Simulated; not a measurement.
# Ga2TeS (model structure) sheet: optical absorption, part 2 of 2

A sheet has no bulk dielectric constant, so the results for Ga2TeS (model structure) are given per area. The cell was made here by substitution or stacking, whether or not such a phase is known.

DFT, PBE, plane-wave PAW, default files, scalar-relativistic, independent-particle optical response without local fields.

So far: Starting point; Relaxation.

## Step 3: Ground state and bands

First the ground state: is it a metal or has it a gap?

This step: DFT, PBE, plane-wave PAW, default files, scalar-relativistic, ground state.

input.yaml reads:

```yaml
crystal:
  lattice:
    - [3.8977709551, -2.9e-09, 0.0]
    - [-1.948885475, 3.3755686667, 0.0]
    - [0.0, 0.0, 33.5519239755]
  atoms:
    - { symbol: Te, position: [0.0, 0.0, 0.2354137336] }
    - { symbol: Ga, position: [0.6666666667, 0.3333333333, 0.3499386718] }
    - { symbol: Ga, position: [0.6666666667, 0.3333333333, 0.2763398136] }
    - { symbol: S, position: [0.0, 0.0, 0.3784334656] }
  periodic: [true, true, false]
kpoints:
  mp_grid: { grid: [8, 8, 1] }
  band_path:
    path:
      - [0.0, 0.0, 0.0]
      - [0.5, 0.0, 0.0]
      - [0.33333333, 0.33333333, 0.0]
      - [0.0, 0.0, 0.0]
    npoints: 20
scf:
  occupations: { method: fermi_dirac, width: 0.05 }
  n_extra_bands: 8
hamiltonian:
  xc: pbe
  pseudopotentials: { kind: paw }
output:
  forces: true
  stress: true
  populations: true
  write_bands: true
```

Launch:

```console
$ dft run input.yaml --threads 4 --pin off --max-ram 8192MiB --backend cpu --events-out ev --progress --plain --runs-dir out
```

Numbers of over 12 decimals in the logs are rounded to 6 here.

Log:

```text
[...]
Crystal: 4 atoms, lattice volume = 441.449 Å³
Basis set: ecut = 420 eV, 8729 PW (Γ), exchange–correlation on 54×54×450 points (8 copies of the dense FFT grid, shifted against one another)
Bands: 32, of which v1, the nominal top of the filled ones, is band 24 counted from 1 (23 counted from 0)
Symmetry: 6 space group operations
[...]
k-points: 10 of 64 (time reversal used)
[...]
SCF iter   1: F=—  HF=-15449.816151 eV  |F-HF|=—  |Δ(HF+E_count)|=         —  Δρ=9.81e-4  dr2=1.71e-2  ethr=1.77e-3  ⟨swp⟩=12.3  Hψ=2152  notcnv=0  defer=10
[...]
SCF iter   8: F=-15449.815815 eV  HF=-15449.815815 eV  |F-HF|=4.67e-8  |Δ(HF+E_count)|=   5.27e-7  Δρ=2.43e-6  dr2=2.48e-8  ethr=2.08e-10  ⟨swp⟩=17.6  Hψ=2303  notcnv=0
SCF 1 converged in 8 iterations: F = -15449.815815 eV  dr2 = 2.48e-8
[...]
NSCF: frozen V_eff on 61 k-points
SCF converged after 8 iterations
Free energy (F): -15449.815815 eV
[...]
Internal energy: -15449.815810 eV  (E = F + TS)
E sigma→0 (E₀):  -15449.815813 eV
Entropy (-TS):   -0.000005 eV (-0.001 meV/atom)
Fermi energy:    -4.734386 eV
[...]
--- Forces (eV/Å), atoms counted from 1 ---
  atom   1  Te     0.00000000     0.00000000    -0.00076581
  atom   2  Ga     0.00000000    -0.00000000    -0.00293535
  atom   3  Ga    -0.00000000    -0.00000000     0.00590587
  atom   4  S      0.00000000     0.00000000    -0.00223572
  max |Σ_I F_I| component: 3.10e-5 eV/Å
--- 2D stress c σ (N/m, compression-positive) ---
       -0.015048      -0.000000      -0.000000
        0.000000      -0.015048       0.000000
        0.000000       0.000000       0.000000
  P = ½ c Tr σ = -0.0150 N/m
--- Band table (eV; the first three rows and the last of 10) ---
  k-point 0: bands = [... 20 lower, -7.2494, -5.9115, -5.2092, -5.2092, -4.2942, -2.3321, -1.4233, -1.4233, ... 4 higher]
  k-point 1: bands = [... 20 lower, -7.4192, -6.4724, -5.7480, -5.5233, -3.6567, -2.1753, -1.3603, -1.1333, ... 4 higher]
  k-point 2: bands = [... 20 lower, -7.7794, -7.6311, -6.1133, -5.9070, -3.3582, -2.8542, -1.1287, -0.7248, ... 4 higher]
  k-point 9: bands = [... 20 lower, -8.6838, -7.8519, -7.1427, -6.9283, -3.1536, -2.7436, -1.1290, -0.5563, ... 4 higher]
  the weakly bound empty levels are not read free of the cell's end (no_gap_told)
--- Löwdin populations: 4 sites ---
  site symbol       q [e]
     0     Te     15.7876
     1     Ga     12.7639
     2     Ga     13.1710
     3      S      6.1472
  spilling = 0.002714 (of n_electrons = 48.000000)
```

It took 3.8 s on 4 threads of AMD EPYC 9R45, shared host; peak memory 1.1 GiB.

Read-outs, printed or worked out from the files:

- free energy: -15449.8158 eV
- Fermi energy: -4.734 eV
- gap by band count: 0.9150 eV
- electrons: 48
- symmetry operations: 6
- gap on the path: 0.915 eV
- least direct gap on the path: 0.915 eV

There is a gap, 0.92 eV on the path, so no carriers' term is needed. The cell is left with forces up to 0.01 eV/Å after its relaxation.

Electronic bands along the path, in eV, zero at the Fermi level; v1 is the highest filled band, c1 the lowest empty one:

```tsv
point	v4	v3	v2	v1	c1	c2	c3	c4
Γ	-2.52	-1.18	-0.47	-0.47	0.44	2.40	3.31	3.31
M	-3.47	-2.55	-2.20	-2.00	0.77	1.47	3.00	3.56
K	-4.14	-2.98	-2.51	-2.18	1.54	1.96	3.74	4.41
Γ	-2.52	-1.18	-0.47	-0.47	0.44	2.40	3.31	3.31
```

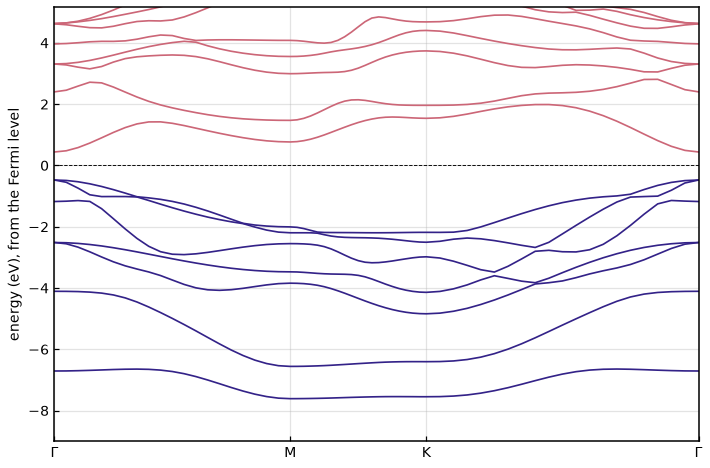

Electronic bands along the path; lines of filled and empty bands in two colours.

## Step 4: Spectrum

The spectrum is a sum over vertical transitions between filled and empty bands at the fixed density, so many empty bands are needed.

This step: DFT, PBE, plane-wave PAW, default files, scalar-relativistic, independent-particle optical response without local fields.

input.yaml, the sections that differ from step 3:

```yaml
kpoints:
  mp_grid: { grid: [8, 8, 1] }
scf:
  occupations: { method: fixed }
output:
  optics:
    e_range: [0, 12]
    de: 0.05
    sigma: 0.1
    nscf_kmesh: { grid: [15, 15, 1] }
    bands: { spectra_wanted_up_to: 12 }
# crystal, hamiltonian: as in step 3
```

Log:

```text
[...]
Crystal: 4 atoms, lattice volume = 441.449 Å³
Basis set: ecut = 420 eV, 8729 PW (Γ)
Bands: 29, of which v1, the nominal top of the filled ones, is band 24 counted from 1 (23 counted from 0)
Symmetry: 6 space group operations
[...]
k-points: 10 of 64 (time reversal used)
[...]
SCF iter   1: F=—  HF=-15449.817770 eV  |F-HF|=—  |Δ(HF+E_count)|=         —  Δρ=8.64e-4  dr2=1.58e-2  ethr=1.77e-3  ⟨swp⟩=7.5  Hψ=1359  notcnv=0  defer=29
[...]
SCF iter  14: F=-15449.815830 eV  HF=-15449.815830 eV  |F-HF|=3.64e-12  |Δ(HF+E_count)|=  2.18e-11  Δρ=1.49e-8  dr2=3.21e-12  ethr=1.00e-12  ⟨swp⟩=17.9  Hψ=1501  notcnv=0
SCF 1 converged in 14 iterations: F = -15449.815830 eV  dr2 = 3.21e-12
[...]
output.optics: what the bands over the 79 summed would add to eps1, eps2 and the energy-loss function is held between a lower and an upper bound (7 Lanczos steps). eps1, eps2 and their loss function (loss_summed_bands) are given on every row as the summed bands alone make them. Along an axis, on a row where the two bounds hold the loss function to about 1 % of the greater of itself and 0.5 % of |1/eps|, its cell (loss_completed) is given, with the completed eps1 and eps2 that it is formed of (a cell that is left empty reads nan in the table and null in the record). The two bounds hold it so along every axis on all 241 rows up to 12.000 eV. [rest of the remark cut]
SCF converged after 14 iterations
Free energy (F): -15449.815830 eV
[...]
Internal energy: -15449.815830 eV  (E = F + TS)
E sigma→0 (E₀):  -15449.815830 eV
Fermi energy:    -5.209234 eV
[...]
--- Band table (eV; the first three rows and the last of 10) ---
  k-point 0: bands = [... 20 lower, -7.2493, -5.9115, -5.2092, -5.2092, -4.2942, -2.3321, -1.4233, -1.4233, ... 1 higher]
  k-point 1: bands = [... 20 lower, -7.4192, -6.4724, -5.7480, -5.5233, -3.6566, -2.1752, -1.3602 (-1.3602°), -1.1332, ... 1 higher]
  k-point 2: bands = [... 20 lower, -7.7793, -7.6311, -6.1133, -5.9070, -3.3581, -2.8542, -1.1286 (-1.1286°), -0.7248, ... 1 higher]
  k-point 9: bands = [... 20 lower, -8.6838, -7.8519, -7.1427, -6.9283, -3.1536, -2.7436, -1.1289, -0.5562, ... 1 higher]
  ° read free of the cell's end (the report's vacuum.weakly_bound_levels)
```

Elapsed: 29 s, on 4 threads; peak memory 1.6 GiB.

This step gave:

- static polarisability along x: 5.650 Å
- onset (0.5 % absorbance, or the direct gap if higher): 2.385 eV
- strongest absorbance peak: 3.427 eV
- peak absorbance: 27.41 %
- least direct gap on the mesh: 0.9150 eV
- bands summed: 79
- spectra valid up to: 18.29 eV
- program's estimate of the k-sum error in Im epsilon: 0.04 %
- electrons in the f-sum: 19.77

The absorbance of the free sheet, E ∥ x or y has structure finer than the step of the table below, so its rows give means over 0.5 eV, whole bins alone (the curve runs from 0 to 12 eV). Peaks (eV: height): 3.45: 27.3, 4.40: 25.1, 5.65: 21.0.

Table of absorbance of the free sheet, E ∥ x or y by photon energy; means over each step:

```tsv
photon energy (eV)	absorbance of the free sheet, E ∥ x or y (%)
0.5	2.9e-4
1.0	0.267
1.5	0.248
2.0	0.460
2.5	1.51
3.0	8.76
3.5	23.1
4.0	18.5
4.5	22.5
5.0	18.9
5.5	18.4
6.0	15.7
6.5	13.6
7.0	12.3
7.5	9.98
8.0	8.59
8.5	7.10
9.0	7.71
9.5	6.47
10.0	4.93
10.5	4.49
11.0	4.20
11.5	3.36
```

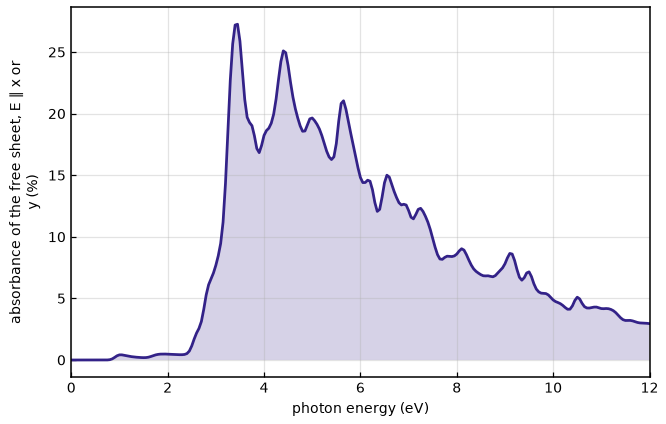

Absorbance of the free sheet, E ∥ x or y, plotted against photon energy.

The Im polarisability per area, E ∥ x or y has structure finer than the step of the table below, so its rows give means over 1 eV, whole bins alone (the curve runs from 0 to 12 eV). Peaks (eV: height): 3.4: 18.1, 4.4: 12.3.

Im polarisability per area, E ∥ x or y against photon energy; means over each step:

```tsv
photon energy (eV)	Im polarisability per area, E ∥ x or y (Å)
1	0.266
2	0.345
3	7.01
4	10.4
5	7.53
6	5.19
7	3.27
8	1.79
9	1.38
10	0.852
11	0.618
```

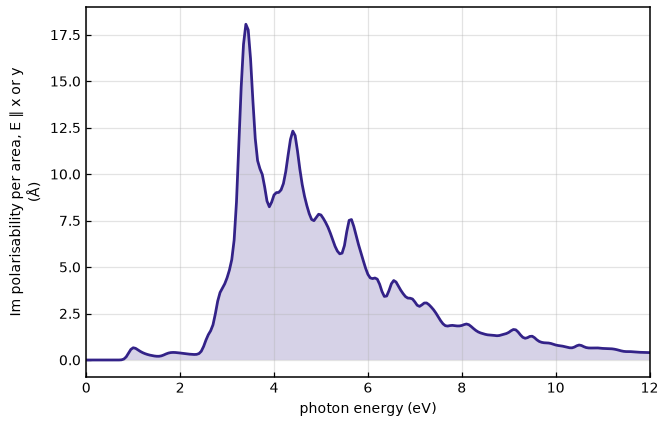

Im polarisability per area, E ∥ x or y, plotted against photon energy.

Re polarisability per area, E ∥ x or y against photon energy:

```tsv
photon energy (eV)	Re polarisability per area, E ∥ x or y (Å)
0.0	5.65
0.5	5.78
1.0	6.10
1.5	6.31
2.0	7.17
2.5	9.80
3.0	12.4
3.5	2.66
4.0	3.13
4.5	-1.44
5.0	-1.66
5.5	-0.887
6.0	-3.53
6.5	-2.21
7.0	-2.96
7.5	-3.11
8.0	-2.22
8.5	-2.12
9.0	-1.67
9.5	-1.92
10.0	-1.74
10.5	-1.44
11.0	-1.36
11.5	-1.26
12.0	-1.11
```

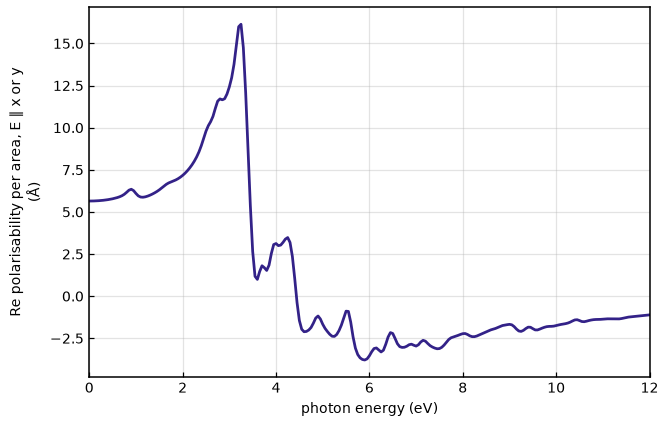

Re polarisability per area, E ∥ x or y against photon energy.

## Step 5: Static response with local fields

Perturbation theory gives the static response with local fields and the functional's kernel, and it needs no empty bands.

This step: DFT, PBE, plane-wave PAW, default files, scalar-relativistic, static field response by perturbation theory with local fields.

Edit input.yaml of step 4 so:

```diff
@@ -18,8 +18,2 @@
   pseudopotentials: { kind: paw }
-output:
-  optics:
-    e_range: [0, 12]
-    de: 0.05
-    sigma: 0.1
-    nscf_kmesh: { grid: [15, 15, 1] }
-    bands: { spectra_wanted_up_to: 12 }
+dielectric: {}
```

Log:

```text
[...]
Crystal: 4 atoms, lattice volume = 441.449 Å³
Basis set: ecut = 420 eV, 8729 PW (Γ), exchange–correlation on 54×54×450 points (8 copies of the dense FFT grid, shifted against one another)
Bands: 29, of which v1, the nominal top of the filled ones, is band 24 counted from 1 (23 counted from 0)
Symmetry: 6 space group operations
k-points: 21 of 64 (irreducible under 2 space group operations, time reversal used)
[...]
SCF iter   1: F=—  HF=-15449.817216 eV  |F-HF|=—  |Δ(HF+E_count)|=         —  Δρ=8.64e-4  dr2=1.60e-2  ethr=1.77e-3  ⟨swp⟩=7.7  Hψ=2874  notcnv=0  defer=62
[...]
SCF iter  11: F=-15449.815814 eV  HF=-15449.815814 eV  |F-HF|=2.22e-10  |Δ(HF+E_count)|=   1.91e-9  Δρ=1.20e-7  dr2=4.96e-11  ethr=1.00e-12  ⟨swp⟩=20.0  Hψ=3602  notcnv=0
SCF 1 converged in 11 iterations: F = -15449.815814 eV  dr2 = 4.96e-11
[...]
DFPT response loops at Γ: preconditioner auto → none (the input reference at scf.mixing.eps_inf says where Resta's filter doesn't serve); β = 0.50; Broyden in place of MSR1
── the response to a field inside a basis, on 12×12×1 k-points: an SCF that follows is theirs, and a resumed run solves both again ──
Bands: 25, of which v1, the nominal top of the filled ones, is band 24 counted from 1 (23 counted from 0)
k-points: 42 of 144 (irreducible under 2 space group operations, time reversal used)
[...]
Eigensolver: Dense (42 Hₖ)
SCF iter   1: F=—  HF=-15449.804797 eV  |F-HF|=—  |Δ(HF+E_count)|=         —  Δρ=9.29e-5  dr2=2.47e-5  ethr=1.00e-1
[...]
SCF iter   5: F=-15449.804802 eV  HF=-15449.804802 eV  |F-HF|=5.62e-9  |Δ(HF+E_count)|=   1.00e-8  Δρ=2.36e-6  dr2=2.96e-8  ethr=7.48e-10
SCF 1 converged in 5 iterations: F = -15449.804802 eV  dr2 = 2.96e-8
[...]
SCF converged after 11 iterations
Free energy (F): -15449.815814 eV
[...]
Internal energy: -15449.815814 eV  (E = F + TS)
E sigma→0 (E₀):  -15449.815814 eV
Fermi energy:    -5.209311 eV
[...]
--- Band table (eV; the first three rows and the last of 21) ---
  k-point 0: bands = [... 20 lower, -7.2494, -5.9116, -5.2093, -5.2093, -4.2943, -2.3322, -1.4234, -1.4234, ... 1 higher]
  k-point 1: bands = [... 20 lower, -7.4193, -6.4725, -5.7481, -5.5233, -3.6567, -2.1753, -1.3604 (-1.3604°), -1.1333, ... 1 higher]
  k-point 2: bands = [... 20 lower, -7.7794, -7.6312, -6.1134, -5.9071, -3.3582, -2.8543, -1.1288 (-1.1288°), -0.7249, ... 1 higher]
  k-point 20: bands = [... 20 lower, -8.3333, -8.2134, -7.1864, -6.5989, -2.8880, -2.6338, -1.3790, -0.6755, ... 1 higher]
  ° read free of the cell's end (the report's vacuum.weakly_bound_levels)
--- Dielectric response (ions clamped): 3 representative field directions + reference, inside a basis on a mesh of 144 k-points (Σ response iterations 21) ---
  ε∞ (high-frequency dielectric tensor):
        2.959312     0.000000     0.000000
        0.000000     2.959312    -0.000000
        0.000000    -0.000000     1.204841
  α∞ (the layer's polarisability for a field applied outside it; Å, Gaussian; ε∞ is over the cell's 33.552 Å):
        5.231318     0.000000     0.000000
        0.000000     5.231318    -0.000000
        0.000000    -0.000000     0.546921
  Born effective charges Z* (e; rows j = field, columns β = displacement):
    site 0:
        -1.92430   -0.00000    0.00000
         0.00000   -1.92430   -0.00000
        -0.00000    0.00000   -0.12241
    site 1:
         2.51012    0.00000    0.00000
         0.00000    2.51012   -0.00000
        -0.00000    0.00000    0.18484
    site 2:
         2.00491    0.00000   -0.00000
        -0.00000    2.00491   -0.00000
        -0.00000   -0.00000    0.10961
    site 3:
        -2.59073   -0.00000    0.00000
        -0.00000   -2.59073    0.00000
         0.00000    0.00000   -0.17205
  Z* charge neutrality: 9.005e-3 e pre-enforcement
  solved inside a basis spanned on kpoints, on 12×12×1 k-points, its susceptibility summed on 16×16×2: ε∞ is read to err by 1.4e-2, Z* by 2.9e-2 e (field_mesh: kpoints solves on kpoints); Z* is corrected for what the basis lacks
```

Run time: 30 s. Hardware: 4 threads; peak memory 2 GiB; 1.9 min of CPU time.

Numbers from this step:

| Item | Value |
| --- | --- |
| static polarisability along x | 5.231 Å |

Polarisability per area with local fields (Å):

```
5.23 0.00 0.00
0.00 5.23 0.00
0.00 0.00 0.55
```

Diagonal elements. Born, by row:

```tsv
atom	Z*xx (e)	Z*yy (e)	Z*zz (e)
Te1	-1.924	-1.924	-0.122
Ga2	2.51	2.51	0.185
Ga3	2.005	2.005	0.11
S4	-2.591	-2.591	-0.172
```

The principal values of the polarisability per area with local fields are 0.55, 5.23 and 5.23 Å.

## Step 6: What came out

```
gap on the path                                                   : 0.915 eV
least direct gap on the path                                      : 0.915 eV
static polarisability along x                                     : 5.65 Å
onset (0.5 % absorbance, or the direct gap if higher)             : 2.39 eV
strongest absorbance peak                                         : 3.43 eV
peak absorbance                                                   : 27.4 %
static polarisability along x (static response with local fields) : 5.23 Å
```

What this shows: At this level (PBE, independent particles) the Ga2TeS sheet has a static in-plane polarisability of 5.65 Å (5.23 Å with local fields) and absorbs 0.4 % of green light at normal incidence. The gap on the path is direct, 0.92 eV. The absorbance passes 0.5 % only at 2.39 eV, 1.47 eV above the least direct gap: the lowest transitions are weak or forbidden for this polarisation, or few states take part. In the base run the highest peak of the absorbance is 27.4 % of normally incident light, at 3.43 eV (E ∥ x, up to 12 eV). With local fields and the functional's kernel the static response is 5.23 against 5.65 for independent particles (-7 %). In the base spectrum excitons and phonon-assisted transitions are missing, and so are local fields; PBE gaps are as a rule too small, which pulls the onset down and the polarisability up. In the base run ε includes the program's bounded estimate of what the bands above those summed add. Spin-orbit coupling is left out although heavy atoms are present. In the base run the cell is 33.6 Å high, and the in-plane polarisability is (ε − 1) times that height over 4π; a run in another cell uses its own height.

[Logs are printed without paths, hosts, clocks, repeated set-up lines and the standing remarks that a program may print on its own settings, such as how far it seeks lower states.]

[Hosts, paths, dates, database ids (printed as entryN), source tags and the programs' standing remarks are cut or masked in the printed files.]
